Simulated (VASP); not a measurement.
## AlCo: accuracy against cost in the smearing and SCF threshold

Aim: find what the smearing and SCF threshold change for AlCo, and what they cost. The atoms are off their equilibrium sites, so that forces can be compared too. The series runs use PBE. The smearing tried: ISMEAR = -1, SIGMA = 0.01; ISMEAR = -1, SIGMA = 0.05; ISMEAR = -1, SIGMA = 0.1; ISMEAR = -1, SIGMA = 0.2; ISMEAR = -1, SIGMA = 0.5; ISMEAR = 1, SIGMA = 0.01; ISMEAR = 1, SIGMA = 0.05; ISMEAR = 1, SIGMA = 0.1; ISMEAR = 1, SIGMA = 0.2; ISMEAR = 1, SIGMA = 0.5; ISMEAR = -5. The SCF threshold tried: EDIFF = 0.01; EDIFF = 0.001; EDIFF = 1E-04; EDIFF = 1E-05; EDIFF = 1E-06; EDIFF = 1E-08. The atoms of the start are displaced at random from the sites of a Pm-3m cell.

Program: VASP 6.6.1. Level of theory: PBE, spin-polarised from a ferromagnetic start (one magnetic atom a cell); plane waves and PAW (Al, Co). Results are calculated unless marked as measured.

## 1. Starting point

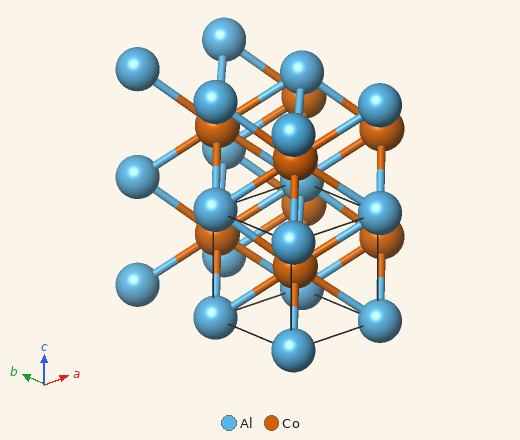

Start, viewed from a free direction; aluminium blue, cobalt orange. 2×2×2 cells are drawn. Some periodic images of atoms are drawn too.

## 2. Smearing: ISMEAR = -1, SIGMA = 0.01

Smearing steadies the sum over the Fermi surface at the price of an entropy term. PBE, the usual starting point, adds the gradient of the density.

Input file INCAR:

```
SYSTEM = AlCo
PREC = Accurate
ENCUT = 400
EDIFF = 1E-06
NELM = 100
ISMEAR = -1
SIGMA = 0.01
LREAL = .FALSE.
ALGO = Normal
GGA = PE
NBANDS = 15
ISPIN = 2
MAGMOM = 0 2
LASPH = .TRUE.
LMAXMIX = 4
LORBIT = 11
LWAVE = .FALSE.
LCHARG = .FALSE.
KPAR = 2
ISIF = 2
```

Input file POSCAR:

```
AlCo
1.0
    2.8194032100      0.0000000000      0.0000000000
    0.0000000000      2.8194032100      0.0000000000
    0.0000000000      0.0000000000      2.8194032100
Al Co
1 1
Direct
    0.0188250000     -0.0064950000     -0.0012330000
    0.4910550000      0.4935820000      0.4978660000
```

Input file KPOINTS:

```
Automatic mesh
0
Gamma
7 7 7
0 0 0
```

PAW data sets: Al and Co (PBE family, release 64).

The run is started by

```sh
mpirun -np 2 vasp_std
```

What it wrote:

```text
[banner, memory and clock lines left out]
running    2 mpi-ranks, on    1 nodes
 distrk:  each k-point on    1 cores,    2 groups
 distr:  one band on    1 cores,    1 groups

 POSCAR found type information on POSCAR AlCo
 POSCAR found :  2 types and       2 ions
 LDA part: xc-table for (Slater+PW92), standard interpolation
 POSCAR, INCAR and KPOINTS ok, starting setup
 FFT: planning ... GRIDC
 FFT: planning ... GRID_SOFT
 FFT: planning ... GRID
 WAVECAR not read
 entering main loop
       N       E                     dE             d eps       ncg     rms          rms(c)
DAV:   1     0.296762372304E+02    0.29676E+02   -0.40519E+03 10734   0.654E+02
DAV:   2    -0.118750701477E+02   -0.41551E+02   -0.37212E+02 11671   0.141E+02
DAV:   3    -0.131509145576E+02   -0.12758E+01   -0.12644E+01 12658   0.275E+01
DAV:   4    -0.131695697053E+02   -0.18655E-01   -0.18650E-01 13074   0.306E+00
DAV:   5    -0.131701808221E+02   -0.61112E-03   -0.61110E-03 13289   0.579E-01    0.139E+01
DAV:   6    -0.157495130154E+02   -0.25793E+01   -0.46851E+01 12497   0.815E+01    0.163E+01
DAV:   7    -0.119733227574E+02    0.37762E+01   -0.25092E+01 12469   0.524E+01    0.266E+00
DAV:   8    -0.119663846769E+02    0.69381E-02   -0.21646E-01 12633   0.326E+00    0.130E+00
DAV:   9    -0.119550339863E+02    0.11351E-01   -0.22822E-02 15057   0.139E+00    0.811E-01
DAV:  10    -0.119537262178E+02    0.13078E-02   -0.10780E-03 13541   0.289E-01    0.215E-01
DAV:  11    -0.119536484457E+02    0.77772E-04   -0.18516E-04 14067   0.106E-01    0.107E-01
DAV:  12    -0.119536375300E+02    0.10916E-04   -0.29458E-05 15347   0.437E-02    0.535E-02
DAV:  13    -0.119536390020E+02   -0.14720E-05   -0.41156E-06 11842   0.183E-02    0.124E-02
DAV:  14    -0.119536395367E+02   -0.53475E-06   -0.10606E-06  7232   0.790E-03
   1 F= -.11953640E+02 E0= -.11953511E+02  d E =-.256806E-03  mag=     0.0220
```

It took 27 s on 2 MPI ranks of AMD EPYC 7R43, shared host; peak memory 0.27 GiB; 49 s of CPU time.

Lines that name or quote the potential files are left out of all logs, and their timing lines are given in words.

OUTCAR, selected parts (step 2):

```text
ion  position               nearest neighbor table
   1  0.019  0.994  0.999-   2 2.40   2 2.40   2 2.40   2 2.40   2 2.49   2 2.49   2 2.49   2 2.49

  LATTYP: Found a simple cubic cell.
 ALAT       =     2.8194032100

 Subroutine GETGRP returns: Found  1 space group operations
 (whereof  1 operations were pure point group operations)

The static configuration has the point symmetry C_1 .

 Found    172 irreducible k-points:

   k-points           NKPTS =    172   k-points in BZ     NKDIM =    172   number of bands    NBANDS=     15

   dimension x,y,z NGX =    18 NGY =   18 NGZ =   18
   dimension x,y,z NGXF=    36 NGYF=   36 NGZF=   36

   ENCUT  =  400.0 eV  29.40 Ry    5.42 a.u.   4.60  4.60  4.60*2*pi/ulx,y,z

   NELECT =      12.0000    total number of electrons

 k-points in reciprocal lattice and weights: Automatic mesh
   0.00000000  0.00000000  0.00000000       0.003
   0.14285714  0.00000000  0.00000000       0.006
   0.00000000  0.14285714  0.00000000       0.006
   0.00000000  0.00000000  0.14285714       0.006
   0.28571429  0.00000000  0.00000000       0.006
   0.00000000  0.28571429  0.00000000       0.006
   0.00000000  0.00000000  0.28571429       0.006
   0.42857143  0.00000000  0.00000000       0.006
   0.00000000  0.42857143  0.00000000       0.006
[...]
-0.42857143 -0.42857143  0.42857143       0.006
   0.42857143 -0.42857143  0.42857143       0.006

 average (electrostatic) potential at core
       1 -68.7344       2 -77.4182

 E-fermi :  10.9429

 spin component 1
 k-point     1 :       0.0000    0.0000    0.0000
  band No.  band energies     occupation
    ...
      2       7.8658      1.00000
      3       7.8742      1.00000
      4      10.0979      1.00000
      5      10.1059      1.00000
      6      10.1059      1.00000
      7      17.1491      0.00000
      8      17.1515      0.00000
      9      17.1517      0.00000
     10      19.8845      0.00000
     11      19.8932      0.00000
    ...

 k-point     2 :       0.1429    0.0000    0.0000
  band No.  band energies     occupation
    ...
      2       7.8148      1.00000
      3       7.9731      1.00000
      4       9.9077      1.00000
      5       9.9077      1.00000
      6      10.1201      1.00000
      7      14.6329      0.00000
      8      17.6867      0.00000
      9      17.6867      0.00000
     10      19.8257      0.00000
     11      22.1207      0.00000
    ...

 k-point     3 :       0.0000    0.1429    0.0000
  band No.  band energies     occupation
    ...
      2       7.8096      1.00000
      3       7.9795      1.00000
      4       9.8985      1.00000
      5       9.9080      1.00000
      6      10.1283      1.00000
      7      14.6272      0.00000
      8      17.6880      0.00000
      9      17.6963      0.00000
     10      19.8317      0.00000
     11      22.0998      0.00000
    ...

 k-point     4 :       0.0000    0.0000    0.1429
  band No.  band energies     occupation
    ...
      2       7.8096      1.00000
      3       7.9795      1.00000
      4       9.8985      1.00000
      5       9.9080      1.00000
      6      10.1283      1.00000
      7      14.6272      0.00000
      8      17.6881      0.00000
      9      17.6962      0.00000
     10      19.8317      0.00000
     11      22.0998      0.00000
    ...

 k-point     5 :       0.2857    0.0000    0.0000
  band No.  band energies     occupation
    ...
      2       7.1706      1.00000
      3       8.2271      1.00000
      4       9.5150      1.00000
      5       9.5150      1.00000
      6      10.1690      1.00000
      7      12.1113      0.00000
      8      19.0993      0.00000
      9      19.0993      0.00000
     10      19.6665      0.00000
     11      24.1514      0.00000
    ...

 k-point     6 :       0.0000    0.2857    0.0000
  band No.  band energies     occupation
    ...
      2       7.1688      1.00000
      3       8.2333      1.00000
      4       9.5044      1.00000
      5       9.5158      1.00000
      6      10.1765      1.00000
      7      12.1040      0.00000
      8      19.1012      0.00000
      9      19.1046      0.00000
     10      19.6775      0.00000
     11      24.1098      0.00000
    ...

  Total        0.8933425      0.9481986      0.9482189     -0.0003571      0.0000012      0.0052742
  in kB       63.8641293     67.7857402     67.7871851     -0.0255281      0.0000841      0.3770462
  external PRESSURE =      66.4790182 kB  Pullay stress =       0.0000000 kB

  energy-cutoff  :      400.00
  volume of cell :       22.41
      direct lattice vectors                 reciprocal lattice vectors
     2.819403210  0.000000000  0.000000000     0.354684990  0.000000000  0.000000000
     0.000000000  2.819403210  0.000000000     0.000000000  0.354684990  0.000000000
     0.000000000  0.000000000  2.819403210     0.000000000  0.000000000  0.354684990

 POSITION                                       TOTAL-FORCE (eV/Angst)
 -----------------------------------------------------------------------------------
      0.05308      2.80109      2.81593        -0.643180      0.001737     -0.021323
      1.38448      1.39161      1.40368         0.643180     -0.001737      0.021323
 -----------------------------------------------------------------------------------
    total drift:                                0.000202      0.000176      0.000123

  FREE ENERGIE OF THE ION-ELECTRON SYSTEM (eV)
  ---------------------------------------------------
  free  energy   TOTEN  =       -11.9536395367 eV

  energy  without entropy=      -11.9533827306  energy(sigma->0) =      -11.95351113

 total charge
# of ion       s       p       d       tot
------------------------------------------
    1        0.399   0.443   0.000   0.843
    2        0.449   0.538   7.525   8.512
--------------------------------------------------
tot          0.849   0.982   7.525   9.355

 magnetization (x)
# of ion       s       p       d       tot
------------------------------------------
    1       -0.000  -0.000   0.000  -0.001
    2       -0.000  -0.001   0.028   0.026
--------------------------------------------------
tot         -0.001  -0.001   0.028   0.026

[... 6 further parts left out ...]
```

The moments of the start collapse, so the state is non-magnetic; other starts or orders were not tried. The k-mesh is coarse for a metal.

Numbers from this step:

```
SCF cycles                                        : 14
electrons                                         : 12
bands                                             : 15
irreducible k-points                              : 172
symmetry operations                               : 1
free energy (TOTEN)                               : -11.95 eV
energy at zero smearing                           : -11.95 eV
Fermi energy                                      : 10.94 eV
pressure                                          : 6.648 GPa
moment of the cell, from the last line of the log : 0.022 μB
metallic                                          : yes
```

Spin moment in the PAW sphere by atom:

| atom | spin moment in the PAW sphere (μB) |
| --- | --- |
| Al1 | -0.0010 |
| Co2 | 0.0260 |

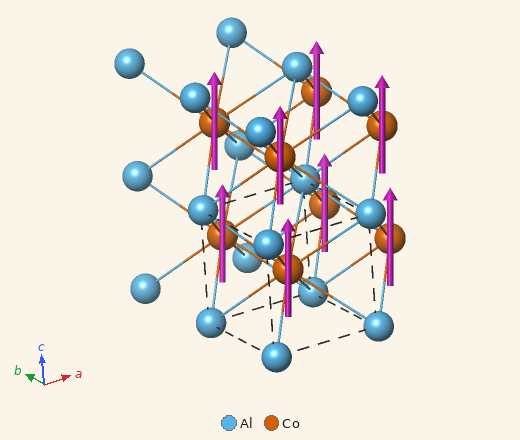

Spin moment in the PAW sphere as arrows, the longest 0.026 μB. Up and down stand for the sign. Arrows give size and sign along the axis of quantisation, drawn up and down the page. 2×2×2 cells are drawn. Some periodic images of atoms are drawn too.

The series starts at -5.9768 eV an atom and 6.65 GPa, after 14 cycles in 27 s. The entropy term T·S comes to 0.13 meV an atom in size.

## 3. Smearing: ISMEAR = -1, SIGMA = 0.05

Changes to INCAR since step 2:

```diff
@@ -6,3 +6,3 @@
 ISMEAR = -1
-SIGMA = 0.01
+SIGMA = 0.05
 LREAL = .FALSE.
```

POSCAR is that of step 2.

KPOINTS is that of step 2.

The run is started by

```sh
mpirun -np 2 vasp_std
```

What it wrote:

```text
[... set-up lines as in an earlier step ...]
 entering main loop
       N       E                     dE             d eps       ncg     rms          rms(c)
DAV:   1     0.296715710257E+02    0.29672E+02   -0.40519E+03 10734   0.654E+02
DAV:   2    -0.118849882774E+02   -0.41557E+02   -0.37209E+02 11671   0.141E+02
DAV:   3    -0.131612845146E+02   -0.12763E+01   -0.12659E+01 12658   0.275E+01
DAV:   4    -0.131799318951E+02   -0.18647E-01   -0.18642E-01 13074   0.306E+00
[...]
DAV:  11    -0.119556442915E+02    0.66095E-04   -0.11186E-04 13827   0.795E-02    0.107E-01
DAV:  12    -0.119556355498E+02    0.87417E-05   -0.29780E-05 15485   0.466E-02    0.514E-02
DAV:  13    -0.119556350177E+02    0.53207E-06   -0.42364E-06 11118   0.187E-02
   1 F= -.11955635E+02 E0= -.11953760E+02  d E =-.375100E-02  mag=     0.0007
```

Run time: 32 s. Hardware: 2 MPI ranks; peak memory 0.27 GiB; 58 s of CPU time.

Parts of OUTCAR (step 3):

```text
  Total        0.9044903      0.9580248      0.9580428     -0.0003583      0.0000025      0.0052845
  in kB       64.6610786     68.4882049     68.4894903     -0.0256170      0.0001801      0.3777847
  external PRESSURE =      67.2129246 kB  Pullay stress =       0.0000000 kB

 POSITION                                       TOTAL-FORCE (eV/Angst)
 -----------------------------------------------------------------------------------
      0.05308      2.80109      2.81593        -0.643234      0.001737     -0.021324
      1.38448      1.39161      1.40368         0.643234     -0.001737      0.021324
 -----------------------------------------------------------------------------------
    total drift:                                0.000293      0.000177      0.000127

  FREE ENERGIE OF THE ION-ELECTRON SYSTEM (eV)
  ---------------------------------------------------
  free  energy   TOTEN  =       -11.9556350177 eV

  energy  without entropy=      -11.9518840143  energy(sigma->0) =      -11.95375952

 magnetization (x)
# of ion       s       p       d       tot
------------------------------------------
    1       -0.000  -0.000   0.000  -0.000
    2       -0.000  -0.000   0.001   0.001
--------------------------------------------------
tot         -0.000  -0.000   0.001   0.001

[... 2 parts as in an earlier step ...]

[... 1 further part left out ...]
[key lines of the parts left out:]
E-fermi :  10.9513
```

Against the run before the energy at zero width moves by -0.12 meV an atom and the pressure by +0.07 GPa, after 13 cycles in 32 s. The entropy term T·S comes to 1.88 meV an atom in size.

## 4. Smearing: ISMEAR = -1, SIGMA = 0.1

Changes to INCAR since step 3:

```diff
@@ -6,3 +6,3 @@
 ISMEAR = -1
-SIGMA = 0.05
+SIGMA = 0.1
 LREAL = .FALSE.
```

POSCAR is that of step 3.

KPOINTS is that of step 3.

The run is started by

```sh
mpirun -np 2 vasp_std
```

What it wrote:

```text
[... set-up lines as in an earlier step ...]
 entering main loop
       N       E                     dE             d eps       ncg     rms          rms(c)
DAV:   1     0.296571362141E+02    0.29657E+02   -0.40519E+03 10734   0.654E+02
DAV:   2    -0.119109007720E+02   -0.41568E+02   -0.37208E+02 11671   0.141E+02
DAV:   3    -0.131875327889E+02   -0.12766E+01   -0.12665E+01 12658   0.275E+01
DAV:   4    -0.132061835880E+02   -0.18651E-01   -0.18646E-01 13074   0.306E+00
[...]
DAV:  12    -0.119628969609E+02   -0.20988E-05   -0.18250E-04 13838   0.107E-01    0.350E-02
DAV:  13    -0.119628994516E+02   -0.24907E-05   -0.61287E-06 12897   0.223E-02    0.120E-02
DAV:  14    -0.119628995573E+02   -0.10563E-06   -0.13284E-06  7918   0.983E-03
   1 F= -.11962900E+02 E0= -.11951670E+02  d E =-.224589E-01  mag=     0.0001
```

Run time: 34 s. Hardware: 2 MPI ranks; peak memory 0.27 GiB; 62 s of CPU time.

Parts of OUTCAR (step 4):

```text
  Total        0.9148566      0.9720255      0.9720468     -0.0003604      0.0000006      0.0053083
  in kB       65.4021487     69.4890988     69.4906189     -0.0257613      0.0000426      0.3794860
  external PRESSURE =      68.1272888 kB  Pullay stress =       0.0000000 kB

 POSITION                                       TOTAL-FORCE (eV/Angst)
 -----------------------------------------------------------------------------------
      0.05308      2.80109      2.81593        -0.643994      0.001740     -0.021351
      1.38448      1.39161      1.40368         0.643994     -0.001740      0.021351
 -----------------------------------------------------------------------------------
    total drift:                                0.000229      0.000176      0.000124

  FREE ENERGIE OF THE ION-ELECTRON SYSTEM (eV)
  ---------------------------------------------------
  free  energy   TOTEN  =       -11.9628995573 eV

  energy  without entropy=      -11.9404406201  energy(sigma->0) =      -11.95167009

 magnetization (x)
# of ion       s       p       d       tot
------------------------------------------
    1       -0.000  -0.000   0.000  -0.000
    2       -0.000  -0.000   0.001   0.000
--------------------------------------------------
tot         -0.000  -0.000   0.001   0.000

[... 2 parts as in an earlier step ...]

[... 1 further part left out ...]
[key lines of the parts left out:]
E-fermi :  10.9272
```

Against the run before the energy at zero width moves by +1.04 meV an atom and the pressure by +0.09 GPa, after 14 cycles in 34 s. The entropy term T·S comes to 11.23 meV an atom in size.

## 5. Smearing: ISMEAR = -1, SIGMA = 0.2

Changes to INCAR since step 4:

```diff
@@ -6,3 +6,3 @@
 ISMEAR = -1
-SIGMA = 0.1
+SIGMA = 0.2
 LREAL = .FALSE.
```

POSCAR is that of step 4.

KPOINTS is that of step 4.

The run is started by

```sh
mpirun -np 2 vasp_std
```

What it wrote:

```text
[... set-up lines as in an earlier step ...]
 entering main loop
       N       E                     dE             d eps       ncg     rms          rms(c)
DAV:   1     0.296012936684E+02    0.29601E+02   -0.40519E+03 10734   0.654E+02
DAV:   2    -0.120006824245E+02   -0.41602E+02   -0.37219E+02 11671   0.141E+02
DAV:   3    -0.132767213451E+02   -0.12760E+01   -0.12666E+01 12658   0.275E+01
DAV:   4    -0.132953679570E+02   -0.18647E-01   -0.18642E-01 13074   0.305E+00
[...]
DAV:  12    -0.120046870533E+02   -0.94081E-05   -0.17107E-04 13795   0.102E-01    0.281E-02
DAV:  13    -0.120046854765E+02    0.15769E-05   -0.40772E-06 12927   0.164E-02    0.790E-03
DAV:  14    -0.120046852341E+02    0.24235E-06   -0.70973E-07  8163   0.726E-03
   1 F= -.12004685E+02 E0= -.11940707E+02  d E =-.127956E+00  mag=     0.0002
```

Run time: 28 s. Hardware: 2 MPI ranks; peak memory 0.27 GiB.

OUTCAR, selected parts (step 5):

```text
  Total        1.0184164      1.0819869      1.0820021     -0.0003588      0.0000013      0.0052916
  in kB       72.8055315     77.3501257     77.3512133     -0.0256511      0.0000903      0.3782894
  external PRESSURE =      75.8356235 kB  Pullay stress =       0.0000000 kB

 POSITION                                       TOTAL-FORCE (eV/Angst)
 -----------------------------------------------------------------------------------
      0.05308      2.80109      2.81593        -0.647073      0.001748     -0.021456
      1.38448      1.39161      1.40368         0.647073     -0.001748      0.021456
 -----------------------------------------------------------------------------------
    total drift:                                0.000230      0.000178      0.000124

  FREE ENERGIE OF THE ION-ELECTRON SYSTEM (eV)
  ---------------------------------------------------
  free  energy   TOTEN  =       -12.0046852341 eV

  energy  without entropy=      -11.8767292449  energy(sigma->0) =      -11.94070724

 magnetization (x)
# of ion       s       p       d       tot
------------------------------------------
    1       -0.000  -0.000   0.000  -0.000
    2        0.000  -0.000   0.000   0.000
--------------------------------------------------
tot         -0.000  -0.000   0.000   0.000

[... 2 parts as in an earlier step ...]

[... 1 further part left out ...]
[key lines of the parts left out:]
E-fermi :  10.8909
```

Against the run before the energy at zero width moves by +5.48 meV an atom and the pressure by +0.77 GPa, after 14 cycles in 28 s. The entropy term T·S comes to 63.98 meV an atom in size.

(Part 1 of 3 ends here.)

[Lines on the potential files, build, host, timing and source positions are cut from VASP's logs without a mark.]

[Logs are printed without paths, hosts, clocks, repeated set-up lines and the standing remarks that a program may print on its own settings, such as how far it seeks lower states.]

[Hosts, paths, dates, database ids (printed as entryN), source tags and the programs' standing remarks are cut or masked in the printed files.]

[A measured line is paired with the nearest computed mode of its activity, which favours agreement.]

[In band tables of VASP the shares of atoms and orbitals are scaled to a sum of 1 inside the atoms' spheres.]
